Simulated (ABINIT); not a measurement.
# Band structure of CdF₂

CdF₂, cubic, space group Fm3̄m (No. 225), a = 5.388 Å. The bands below were computed with PBE in ABINIT (a plane-wave cutoff of 1279 eV). Dots are the computed points. Zero is the top of the valence band.

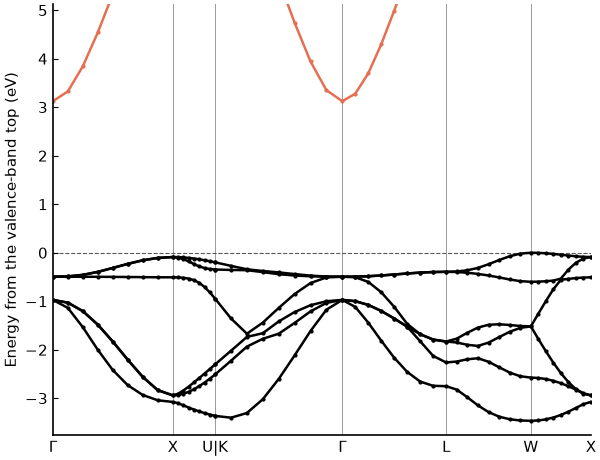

On the lines shown, the highest filled state is at W, the lowest empty one at Γ. The gap between them is 3.12 eV and indirect; the smallest vertical gap is 3.62 eV, at Γ. The uppermost set of filled bands, six in number, spans 3.5 eV on these lines. PBE as a rule gives too small a gap, so the measured one is probably larger. The run leaves out spin–orbit coupling, which splits some of these bands by up to a few tenths of an eV.

Measured cost of this study's runs, whether or not they are used above (ABINIT, PBE, CdF2, 3 atoms, cutoff 47 Ha), all on 4 MPI ranks of Arm Neoverse V1, shared host:

| run | k-mesh | wall time |
| --- | --- | --- |
| SCF | 6×6×6 | 17 s |
| bands | – | 22 s |

Each time is that of one step. Some steps read the files of earlier runs, which need not all be listed here.
